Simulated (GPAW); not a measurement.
# Near-edge structure at the N K edge of Co2N (Pnnm), part 3 of 3

What does one-electron theory with a core hole give for the N K edge of Co2N (Pnnm)?

GPAW 26.7.0; X-ray absorption from dipole matrix elements to empty bands, plane-wave PAW LDA.

So far. Step 4 (Spectrum with XCH, N atom 5): Main maxima below 24 eV (height): 0.6 eV (3.77), 3.9 eV (1.23), 7.3 eV (1.29), 15.4 eV (1.00) and 19.9 eV (0.75). A K edge sees empty p states; the first features are N p mixed into the empty d states of the Co neighbours, and the broad ones above probably into the cations' higher empty bands. Step 4 (Spectrum with XCH, N atom 5): The total-energy difference is 395.14 eV.

### Step 6. Spectrum with XCH, N atom 5

A smaller cell brings the holes closer; here they are 2.9 Å apart.

Changed against the first core-hole run: supercell atoms from 12 to 6; the field's mesh follows (4×4×4 to 6×4×4).

Input file xas.py:

```python
import numpy as np
from ase import Atoms
from ase.parallel import parprint, paropen
from gpaw import GPAW, PW, FermiDirac, Mixer, MixerDif, setup_paths
from gpaw.test import gen
setup_paths.insert(0, '.')
gen('N', name='fch1s', xcname='LDA', corehole=(1, 0, 1), write_xml=True)
from gpaw.mpi import world
world.barrier()

atoms = Atoms('Co4N2',
    cell=[[0, 0, 2.8535],
     [4.3443, 0, 0],
     [0, 4.6056, 0]],
    scaled_positions=[[0.5, 0.761, 0.175],
     [0, 0.261, 0.325],
     [0.5, 0.239, 0.825],
     [0, 0.739, 0.675],
     [0.5, 0.5, 0.5],
     [0, 0, 0]],
    magmoms=[3.0, -3.0, 3.0, -3.0, 0.0, 0.0],
    pbc=True)
atoms.calc = calc = GPAW(legacy_gpaw=True, mode=PW(500, force_complex_dtype=True), xc='LDA', setups={4: 'fch1s'},
    kpts={'size': (6, 4, 4), 'gamma': True}, occupations=FermiDirac(0.1),
    charge=-1, mixer=MixerDif(0.05, 8, 50), maxiter=150,
    convergence={'density': 0.0001, 'eigenstates': 1e-6}, txt='scf.txt')
energy = atoms.get_potential_energy() + calc.get_reference_energy()
ef = calc.get_fermi_level()
out = dict(energy=energy, fermi=ef, forces=atoms.get_forces().tolist(), magmoms=atoms.get_magnetic_moments().tolist())
parprint(f'all-electron energy {energy:.4f} eV, Fermi level {ef:.4f} eV')
ev = np.array([[calc.get_eigenvalues(k, s) for k in range(len(calc.get_ibz_k_points()))] for s in range(calc.get_number_of_spins())])
out['homo'], out['lumo'], out['counts'] = ev[ev < ef].max(), ev[ev > ef].min(), sorted(set((ev < ef).sum((0, 2)).tolist()))
out['filled'] = (ev[:, 0] < ef).sum(1).tolist()

from ase.units import Ha
from gpaw.xas import dipole_matrix_elements
nb = int(calc.get_number_of_electrons() / 2) + 57
top = nb
nscf = calc.fixed_density(kpts={'size': (7, 5, 5), 'gamma': True},
    convergence={'eigenstates': 1.0}, txt='nscf.txt')
nscf.diagonalize_full_hamiltonian(nbands=nb)
cell = atoms.cell.array
ops = [cell.T @ U.T @ np.linalg.inv(cell.T) for U in nscf.wfs.kd.symmetry.op_scc]
E = np.arange(-6, 34, 0.1)
fwhm = np.interp(E, [4, 25], [0.9, 3.5])
Y, X, zero, highest = 0, 0, 1e9, 1e9
for spin in range(nscf.get_number_of_spins()):
    wfs = nscf.wfs
    mine = wfs.bd.get_slice()  # this rank's bands
    A = dipole_matrix_elements(wfs.setups[4])
    eps = np.zeros((wfs.kd.nibzkpts, nb))
    d = np.zeros((3, A.shape[1], wfs.kd.nibzkpts, nb), complex)
    for kpt in wfs.kpt_u:
        if kpt.s == spin and 4 in kpt.P_ani:
            eps[kpt.k, mine] = kpt.eps_n * Ha
            d[:, :, kpt.k, mine] = (kpt.weight * wfs.nspins / 2) ** 0.5 * np.inner(A, kpt.P_ani[4])
    world.sum(eps)
    world.sum(d)
    T = np.einsum('amkn,bmkn->abkn', d, d.conj()).real
    T = sum(np.einsum('ai,ijkn,bj->abkn', R, T, R) for R in ops) / len(ops)
    empty = eps > ef
    zero, highest = min(zero, eps[empty].min()), min(highest, eps[:, top - 1].min())
    lines = [(eps, T, empty)] if spin == 0 else lines + [(eps, T, empty)]
for eps, T, empty in lines:
    f = np.einsum('aakn->akn', T).reshape(3, -1)
    x = eps.ravel() - zero
    w = np.interp(x, E, fwhm) / 2.35482
    g = np.exp(-0.5 * ((E[:, None] - x) / w) ** 2) / (w * (2 * np.pi) ** 0.5)
    Y = Y + (f * empty.ravel()) @ g.T
    X = X + (f * ~empty.ravel()) @ g.T
out.update(E=E.round(2).tolist(), xas=Y.tolist(), xes=X.tolist(), zero=zero, valid=highest - zero, nk=len(eps), nb=nb)
for i in range(0, len(E), 10):
    parprint(f'{E[i]:7.2f}', *(f'{v:10.3e}' for v in Y[:, i]))
import json
with paropen('out.json', 'w') as f:
    json.dump(out, f)
```

Run with:

```bash
OMP_NUM_THREADS=1 mpirun -n 4 gpaw python xas.py
```

Numbers of over 12 decimals in the logs are rounded to 6 here.

The log of the run:

```text
Input parameters:
  charge: -1
  convergence: {density: 0.0001,
                eigenstates: 1e-06}
  kpts: {gamma: True,
         size: (6, 4, 4)}
  maxiter: 150
  mixer: {backend: pulay,
          beta: 0.05,
          method: difference,
          nmaxold: 8,
          weight: 50}
  mode: {ecut: 500.0,
         force_complex_dtype: True,
         name: pw}
  occupations: {fixmagmom: False,
[...]
2s:      -1.332146    -1.333594
2p:      -0.925852    -0.929974
*d:                   -0.063788
*f:                   -0.013854
-------------------------------
all-electron energy -153954.4351 eV, Fermi level 10.4658 eV
  -6.00  1.333e-58  6.952e-59  1.002e-58
  -5.00  3.294e-42  1.814e-42  2.822e-42
  -4.00  8.849e-29  5.207e-29  8.694e-29
  -3.00  2.622e-18  1.674e-18  2.957e-18
[...]
32.00  1.178e-04  9.882e-05  1.834e-04
  33.00  1.062e-04  1.154e-04  1.701e-04
[key lines of the parts left out:]
Converged after 35 iterations.
Dipole moment: (-0.000000, -0.000000, -0.000000) |e|*Ang
Free energy:    -76.484880
Fermi level: 10.46585
```

Run time: 4 min. Hardware: 4 MPI ranks of Intel Xeon Platinum 8259CL at 2.50GHz (Skylake/Cascade Lake), shared host; peak memory 0.53 GiB.

These settings depart from the first run's and aren't meant as converged.

Against the first run the r.m.s. difference is 19 %. The highest intensity below 16 eV goes from 0.6 eV (3.77) to 0.8 eV (2.98).

```
E (eV)  first run  this run
  -2.0       0.00      0.00
  -0.5       0.36      0.29
   1.0       3.15      2.85
   2.5       0.44      0.79
   4.0       1.23      1.08
   5.5       0.49      0.69
   7.0       1.27      1.40
   8.5       1.11      1.12
  10.0       0.77      0.70
  11.5       0.61      0.67
  13.0       0.81      0.84
  14.5       0.94      0.97
  16.0       0.96      0.85
  17.5       0.69      0.68
  19.0       0.71      0.79
  20.5       0.72      0.74
  22.0       0.53      0.50
  23.5       0.41      0.41
  25.0       0.45      0.48
  26.5       0.59      0.63
  28.0       0.69      0.72
  29.5       0.66      0.67
  31.0       0.56      0.56
```

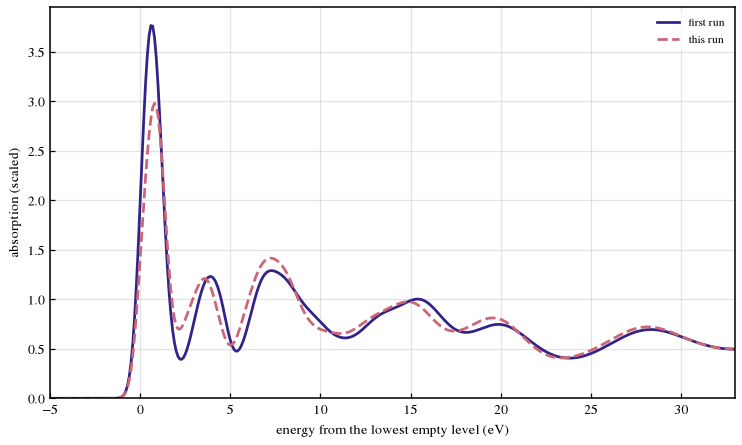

This run beside the first core-hole run.

### Step 7. Outcome

- absorber and edge: N K, atom 5 of the ground-state input (counted from 1)
- surroundings: 2 Co at 1.88 Å and 4 Co at 1.94 Å (distorted octahedral, site symmetry 2/m)
- highest intensity below 16 eV: 0.6 eV above the zero, height 3.77
- photon energy of the zero (spin-polarised hole, raw): 395.1 eV (LDA puts this hole about 4 eV below PBE, itself good to a few eV)

In words: The N K edge of atom 5, with 2 Co at 1.88 Å and 4 Co at 1.94 Å (distorted octahedral, site symmetry 2/m), has its highest intensity of the first 16 eV at 0.6 eV above the zero, near 396 eV in photon energy (LDA puts this hole about 4 eV below PBE, itself good to a few eV), 3.8 times the mean level of the first 20 eV (Gaussian full width 0.9 eV up to 4 eV, rising linearly to 3.5 eV at 25 eV). A cell with holes 2.9 Å apart changes the curve by 19 % r.m.s. (19 % after the best shift). At the N K edge of atom 5 polarisation matters most near 4.2 eV, where the curves differ by 1.2 on this scale. 1 further run of this session is left out of this account as redundant. The hole lies in one spin channel, while the script sums the empty states of both and takes the lower zero; where the two channels are split, this blurs and shifts the curve. The starting moments shrank to 0.00 μB or less, so this is hardly a magnetic state. The holes are only 5.2 Å apart, so the shape is probably not converged with cell size; no larger cell was run here. The mesh is coarse (0.30 Å⁻¹ between points), so small maxima may be mesh ripples. The structure is a published determination, not relaxed.

[Banner, clock and machine lines of the logs are left out without a mark of their own.]

[Logs are printed without paths, hosts, clocks, repeated set-up lines and the standing remarks that a program may print on its own settings, such as how far it seeks lower states.]

[Hosts, paths, dates, database ids (printed as entryN), source tags and the programs' standing remarks are cut or masked in the printed files.]

[Lists of maxima count a maximum above −3 eV only where it reaches 4 % of the highest in the window and stands out from its surroundings by 2 % of it (1.5 % where it reaches 55 %); shoulders and weaker maxima are passed over, and of the rest the first, up to two pre-edge ones and the few strongest are named.]
